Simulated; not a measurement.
Run report: C2H7OPSi, molecular dynamics (part 1 of 2)

C2H7OPSi, computed with RKS r2SCAN-d3bjatm/def2-SVP.

The geometry comes from this level: PBE0-D4/def2-TZVP. Figures and captions count atoms from 1; the log counts them from 0 in places.

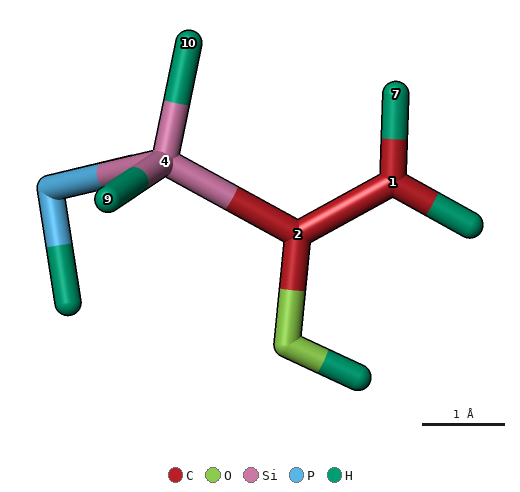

**Figure 1.** The starting structure (stick view, seen at a tilt; atoms are numbered from 1 in the order of the input).

Input file
```yaml
crystal:
  periodic: [false, false, false]
  atoms:
    - {symbol: C, position_ang: [1.372753, -1.189019, 0.582796]}
    - {symbol: C, position_ang: [0.201220, -0.553250, 0.581035]}
    - {symbol: O, position_ang: [-0.981660, -1.129225, 0.928576]}
    - {symbol: Si, position_ang: [0.028823, 1.244955, 0.066035]}
    - {symbol: P, position_ang: [-1.297934, 1.546493, -1.728649]}
    - {symbol: H, position_ang: [1.465170, -2.234386, 0.870336]}
    - {symbol: H, position_ang: [2.277671, -0.671436, 0.295743]}
    - {symbol: H, position_ang: [-0.832169, -2.049982, 1.173704]}
    - {symbol: H, position_ang: [-0.556002, 2.031670, 1.183605]}
    - {symbol: H, position_ang: [1.389848, 1.750161, -0.246433]}
    - {symbol: H, position_ang: [-0.679581, 0.500748, -2.465801]}
    - {symbol: H, position_ang: [-2.311337, 0.698173, -1.206944]}
basis:
  gaussian: {orbitals: def2-SVP}
hamiltonian: {xc: {name: r2SCAN}, dispersion: d3bjatm}
md: {timestep: 0.5 fs, n_steps: 20, ensemble: nvt_nose_hoover, temperature: 700, initial_velocities: maxwell_boltzmann, seed: 600}
```

Machine: 4 threads of Arm Neoverse V1, 23 GiB of memory available, shared host.

Launch command:
```bash
dft run in.yaml --threads 4 --pin off --events-out ev --progress --plain --max-ram 10444MiB
```

Log
```
Functional definition: r2SCAN
  name "r2SCAN"
  cite "Furness, Kaplan, Ning, Perdew & Sun, J. Phys. Chem. Lett. 11, 8208 (2020) doi:10.1021/acs.jpclett.0c02405"
  cite "Furness, Kaplan, Ning, Perdew & Sun, J. Phys. Chem. Lett. 11, 9248 (2020) doi:10.1021/acs.jpclett.0c03077"
  parent r2scan
  parameter k0 = 0.174
  parameter k1 = 0.065
  parameter a1 = 4.9479
  exchange = r2scan_x(k0 = k0, k1 = k1, a1 = a1)
  correlation = r2scan_c
1268 factors; their error is unknown
mean field evaluation 1: about -21382.4691 eV, gradient 5.0e1 eV
mean field evaluation 2: about -21377.3858 eV, gradient 6.6e1 eV
mean field evaluation 4: about -21388.4532 eV, gradient 6.7e0 eV
mean field evaluation 8: about -21388.5658 eV, gradient 3.4e-1 eV
mean field evaluation 16: about -21388.4994 eV, gradient 3.0e-4 eV
mean field -21388.49943988 eV, -786.0128567700 hartree, gradient 1.1e-5 eV, S^2 0.000000; 0 other end points of the search recorded, 0 dependent functions left out
the calculation of the forces begins
reference -21388.49945059 eV, -786.0128571635 hartree; 28, 28 occupied and 85, 85 virtual orbitals, 1268 factors
md step     0: t =     0.00 fs  T =   700.0 K  F+E_penalty+E_count = -21388.58572222 eV  E_kin = 0.904820 eV  conserved = -21387.68090223 eV  (29 SCF iters)
these checks for a lower state are left out or cut short: starts, cluster_reference, orbital_swaps, neighbouring_geometries, increment
1268 factors; their error is unknown
mean field -21388.49199532 eV, -786.0125831874 hartree, gradient 2.7e-5 eV, S^2 0.000000; 0 other end points of the search recorded, 0 dependent functions left out
[... from here on the field's lines of each further geometry are left out, up to the last ...]
md step     1: t =     0.50 fs  T =   694.7 K  F+E_penalty+E_count = -21388.57829803 eV  E_kin = 0.897905 eV  conserved = -21387.68039299 eV  (31 SCF iters)
md step     2: t =     1.00 fs  T =   655.3 K  F+E_penalty+E_count = -21388.52629287 eV  E_kin = 0.847041 eV  conserved = -21387.67925220 eV  (31 SCF iters)
md step     3: t =     1.50 fs  T =   594.5 K  F+E_penalty+E_count = -21388.44639753 eV  E_kin = 0.768451 eV  conserved = -21387.67795023 eV  (31 SCF iters)
md step     4: t =     2.00 fs  T =   527.1 K  F+E_penalty+E_count = -21388.35824713 eV  E_kin = 0.681364 eV  conserved = -21387.67689520 eV  (32 SCF iters)
md step     5: t =     2.50 fs  T =   465.6 K  F+E_penalty+E_count = -21388.27809775 eV  E_kin = 0.601843 eV  conserved = -21387.67628268 eV  (32 SCF iters)
md step     6: t =     3.00 fs  T =   417.5 K  F+E_penalty+E_count = -21388.21563937 eV  E_kin = 0.539604 eV  conserved = -21387.67608641 eV  (32 SCF iters)
md step     7: t =     3.50 fs  T =   385.3 K  F+E_penalty+E_count = -21388.17413915 eV  E_kin = 0.498043 eV  conserved = -21387.67617782 eV  (31 SCF iters)
md step     8: t =     4.00 fs  T =   368.2 K  F+E_penalty+E_count = -21388.15225801 eV  E_kin = 0.475932 eV  conserved = -21387.67644812 eV  (31 SCF iters)
md step     9: t =     4.50 fs  T =   362.9 K  F+E_penalty+E_count = -21388.14572574 eV  E_kin = 0.469050 eV  conserved = -21387.67684880 eV  (31 SCF iters)
md step    10: t =     5.00 fs  T =   364.5 K  F+E_penalty+E_count = -21388.14821151 eV  E_kin = 0.471090 eV  conserved = -21387.67735612 eV  (32 SCF iters)
md step    11: t =     5.50 fs  T =   366.9 K  F+E_penalty+E_count = -21388.15186237 eV  E_kin = 0.474259 eV  conserved = -21387.67791117 eV  (32 SCF iters)
md step    12: t =     6.00 fs  T =   363.9 K  F+E_penalty+E_count = -21388.14836714 eV  E_kin = 0.470378 eV  conserved = -21387.67838056 eV  (33 SCF iters)
md step    13: t =     6.50 fs  T =   350.5 K  F+E_penalty+E_count = -21388.13110144 eV  E_kin = 0.453021 eV  conserved = -21387.67856544 eV  (32 SCF iters)
md step    14: t =     7.00 fs  T =   325.2 K  F+E_penalty+E_count = -21388.09812309 eV  E_kin = 0.420417 eV  conserved = -21387.67829064 eV  (32 SCF iters)
md step    15: t =     7.50 fs  T =   292.2 K  F+E_penalty+E_count = -21388.05461563 eV  E_kin = 0.377743 eV  conserved = -21387.67755893 eV  (32 SCF iters)
md step    16: t =     8.00 fs  T =   260.4 K  F+E_penalty+E_count = -21388.01252766 eV  E_kin = 0.336651 eV  conserved = -21387.67666418 eV  (32 SCF iters)
md step    17: t =     8.50 fs  T =   240.4 K  F+E_penalty+E_count = -21387.98593967 eV  E_kin = 0.310742 eV  conserved = -21387.67608713 eV  (32 SCF iters)
md step    18: t =     9.00 fs  T =   238.8 K  F+E_penalty+E_count = -21387.98388258 eV  E_kin = 0.308722 eV  conserved = -21387.67615839 eV  (30 SCF iters)
md step    19: t =     9.50 fs  T =   255.2 K  F+E_penalty+E_count = -21388.00548349 eV  E_kin = 0.329812 eV  conserved = -21387.67679075 eV  (32 SCF iters)
the calculation of the forces begins
reference -21387.95399494 eV, -785.9928120381 hartree; 28, 28 occupied and 85, 85 virtual orbitals, 1268 factors
1268 factors; their error is unknown
mean field evaluation 192: about -21387.9539 eV, gradient 2.0e-1 eV
mean field -21387.95398441 eV, -785.9928116513 hartree, gradient 1.5e-5 eV, S^2 0.000000; 1 other end points of the search recorded, 0 dependent functions left out
the calculation of the forces begins
reference -21387.95399494 eV, -785.9928120381 hartree; 28, 28 occupied and 85, 85 virtual orbitals, 1268 factors
md step    20: t =    10.00 fs  T =   282.2 K  F+E_penalty+E_count = -21388.04113987 eV  E_kin = 0.364806 eV  conserved = -21387.67759677 eV  (30 SCF iters)
```

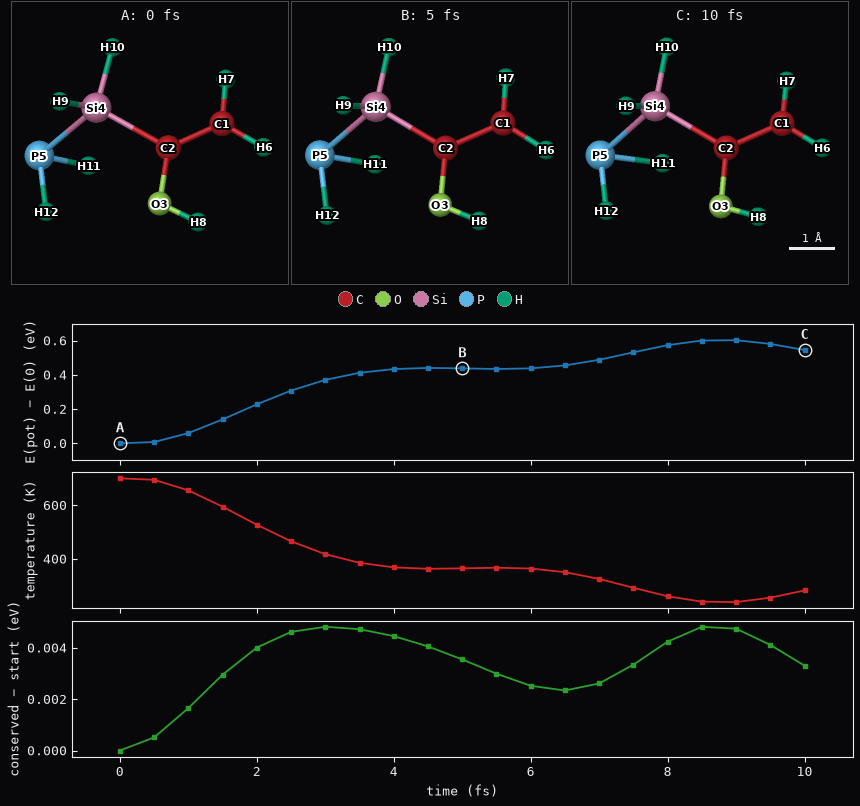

**Figure 2.** Frames of the molecular dynamics (ball-and-stick, seen at a tilt) above the curves, on which the letters mark them. The trajectory kept here has 21 frames over 10 fs. The temperature starts at 700 K, ranges from 239 to 700 K and averages 304 K over the second half. The potential energy ends 0.545 eV above its first value. The conserved quantity stays within 0.0048 eV. After an unweighted best fit of the last frame on the first, the root-mean-square displacement is 0.17 Å, and H11 has moved furthest (0.41 Å).

```
Total energy: -21388.04115040 eV, -785.9960149423 hartree
Atom 0 at     1.380162    -1.191125     0.553269 Å, force    -2.695593     1.892309     0.077096 eV/Å
Atom 1 at     0.162476    -0.521141     0.622586 Å, force     1.860143    -1.653415    -1.048382 eV/Å
Atom 2 at    -1.014001    -1.190584     0.915841 Å, force     0.389144     2.014214    -0.387118 eV/Å
Atom 3 at     0.040234     1.286009     0.046404 Å, force    -0.476020    -0.445258     1.025343 eV/Å
Atom 4 at    -1.285474     1.536310    -1.716082 Å, force     1.454912    -0.683795    -1.264296 eV/Å
Atom 5 at     1.453370    -2.224971     0.751145 Å, force     0.054007    -1.630186     0.443875 eV/Å
Atom 6 at     2.268378    -0.717299     0.202048 Å, force     0.769488     0.678229    -0.152173 eV/Å
Atom 7 at    -0.772690    -1.973614     1.387513 Å, force     0.240948    -1.187271     0.490685 eV/Å
Atom 8 at    -0.564210     1.865294     1.276951 Å, force     0.138394     0.646043    -0.007409 eV/Å
Atom 9 at     1.347699     1.854602    -0.415751 Å, force    -0.032601    -0.173354     0.337631 eV/Å
Atom 10 at    -0.508593     0.297438    -2.117704 Å, force    -0.705288     1.195627    -0.164412 eV/Å
Atom 11 at    -2.284429     0.708938    -1.260339 Å, force    -0.997534    -0.653143     0.649160 eV/Å
Dipole moment:     0.135395    -0.323606     0.164431 e Å
```

Trajectory as extended XYZ (Å, eV, eV/Å), 21 frames, from step=0 to step=20
```
12
Properties=species:S:1:pos:R:3:forces:R:3 step=0 time_fs=0.0 energy=-21388.58572 temperature=700.0
C     1.3728   -1.1890    0.5828    0.4379  -0.2278  -0.0078
C     0.2012   -0.5533    0.5810   -0.5998   0.1652   0.0383
O    -0.9817   -1.1292    0.9286   -0.2371   0.2921  -0.0586
Si    0.0288    1.2450    0.0660    0.0146   0.0623   0.0496
P    -1.2979    1.5465   -1.7286   -0.0597   0.2790  -0.1129
H     1.4652   -2.2344    0.8703    0.0222  -0.3501   0.1003
H     2.2777   -0.6714    0.2957    0.3352   0.1639  -0.1001
H    -0.8322   -2.0500    1.1737    0.0830  -0.2542   0.0584
H    -0.5560    2.0317    1.1836   -0.0612   0.0782   0.0882
H     1.3898    1.7502   -0.2464    0.1076   0.0618  -0.0369
H    -0.6796    0.5007   -2.4658    0.0832  -0.1437  -0.0986
H    -2.3113    0.6982   -1.2069   -0.1257  -0.1266   0.0802
12
Properties=species:S:1:pos:R:3:forces:R:3 step=1 time_fs=0.5 energy=-21388.57830 temperature=694.7
C     1.3752   -1.1899    0.5812    0.4029  -0.3824   0.0340
C     0.1952   -0.5479    0.5837   -0.0179  -0.2793  -0.0022
O    -0.9827   -1.1334    0.9278   -0.3808   0.8511  -0.1701
Si    0.0298    1.2468    0.0644   -0.1136   0.1118   0.1772
P    -1.2966    1.5461   -1.7282   -0.4401   0.2895   0.1395
H     1.4648   -2.2589    0.8699   -0.0180   0.3986  -0.0993
H     2.2898   -0.6640    0.2839   -0.0961  -0.1168   0.0632
H    -0.8348   -2.0408    1.1861    0.2063  -0.7217   0.1759
H    -0.5612    2.0193    1.1945   -0.0090   0.0794   0.0154
H     1.3855    1.7560   -0.2578    0.1320   0.0582  -0.0176
H    -0.6779    0.5000   -2.4356    0.2325  -0.3721  -0.3039
H    -2.3223    0.6863   -1.2067    0.1018   0.0839  -0.0121
12
Properties=species:S:1:pos:R:3:forces:R:3 step=2 time_fs=1.0 energy=-21388.52629 temperature=655.3
C     1.3776   -1.1909    0.5797    0.3337  -0.4611   0.0526
C     0.1891   -0.5426    0.5864    0.5378  -0.7089  -0.0448
O    -0.9838   -1.1375    0.9270   -0.5077   1.3145  -0.2730
Si    0.0308    1.2487    0.0629   -0.2359   0.1646   0.3069
P    -1.2953    1.5458   -1.7278   -0.7937   0.3086   0.3604
H     1.4645   -2.2824    0.8693   -0.0457   1.0304  -0.2613
H     2.3016   -0.6569    0.2722   -0.4811  -0.3697   0.2157
H    -0.8369   -2.0333    1.1989    0.3138  -1.0955   0.2836
H    -0.5664    2.0071    1.2054    0.0448   0.0805  -0.0604
H     1.3815    1.7620   -0.2691    0.1497   0.0519   0.0032
H    -0.6757    0.4983   -2.4061    0.3759  -0.5921  -0.4904
H    -2.3330    0.6746   -1.2065    0.3083   0.2768  -0.0925
12
Properties=species:S:1:pos:R:3:forces:R:3 step=3 time_fs=1.5 energy=-21388.44640 temperature=594.5
C     1.3802   -1.1919    0.5782    0.2152  -0.4641   0.0537
C     0.1832   -0.5374    0.5890    1.0596  -1.1169  -0.0894
O    -0.9850   -1.1413    0.9262   -0.6039   1.6073  -0.3385
Si    0.0318    1.2505    0.0613   -0.3493   0.2175   0.4353
P    -1.2940    1.5454   -1.7273   -1.1012   0.3215   0.5346
H     1.4640   -2.3034    0.8680   -0.0616   1.5267  -0.3825
H     2.3123   -0.6506    0.2611   -0.7974  -0.5801   0.3482
H    -0.8383   -2.0284    1.2123    0.3924  -1.3013   0.3530
H    -0.5715    1.9951    1.2161    0.0984   0.0832  -0.1361
H     1.3779    1.7681   -0.2805    0.1600   0.0428   0.0254
H    -0.6726    0.4952   -2.3779    0.5008  -0.7824  -0.6452
H    -2.3430    0.6635   -1.2066    0.4869   0.4459  -0.1584
12
Properties=species:S:1:pos:R:3:forces:R:3 step=4 time_fs=2.0 energy=-21388.35825 temperature=527.1
C     1.3828   -1.1930    0.5767    0.0434  -0.4032   0.0445
C     0.1775   -0.5325    0.5916    1.5415  -1.4972  -0.1360
O    -0.9862   -1.1449    0.9253   -0.6597   1.6835  -0.3418
Si    0.0327    1.2524    0.0598   -0.4511   0.2673   0.5591
P    -1.2928    1.5451   -1.7268   -1.3462   0.3102   0.6508
H     1.4634   -2.3208    0.8658   -0.0676   1.8880  -0.4651
H     2.3212   -0.6458    0.2507   -1.0342  -0.7407   0.4552
H    -0.8388   -2.0266    1.2266    0.4327  -1.2939   0.3592
H    -0.5763    1.9833    1.2266    0.1500   0.0890  -0.2087
H     1.3746    1.7743   -0.2918    0.1628   0.0309   0.0490
H    -0.6683    0.4902   -2.3511    0.5945  -0.9216  -0.7575
H    -2.3518    0.6536   -1.2070    0.6339   0.5878  -0.2087
12
Properties=species:S:1:pos:R:3:forces:R:3 step=5 time_fs=2.5 energy=-21388.27810 temperature=465.6
C     1.3854   -1.1943    0.5752   -0.1792  -0.2928   0.0314
C     0.1721   -0.5278    0.5942    1.9786  -1.8444  -0.1842
O    -0.9876   -1.1483    0.9243   -0.6720   1.5449  -0.2716
Si    0.0336    1.2544    0.0583   -0.5395   0.3111   0.6756
P    -1.2918    1.5449   -1.7262   -1.5166   0.2581   0.7028
H     1.4626   -2.3337    0.8626   -0.0659   2.1228  -0.5128
H     2.3275   -0.6427    0.2415   -1.1885  -0.8485   0.5338
H    -0.8382   -2.0280    1.2418    0.4330  -1.0760   0.2909
H    -0.5808    1.9717    1.2365    0.1981   0.0989  -0.2757
H     1.3717    1.7806   -0.3030    0.1582   0.0162   0.0740
H    -0.6625    0.4830   -2.3262    0.6461  -0.9915  -0.8210
H    -2.3591    0.6450   -1.2079    0.7477   0.7011  -0.2433
```

Cost: the run behind this (12 atoms in its input) took 55 s (wall time) on 4 threads of Arm Neoverse V1. The machine was shared with other jobs. The program was a development build.
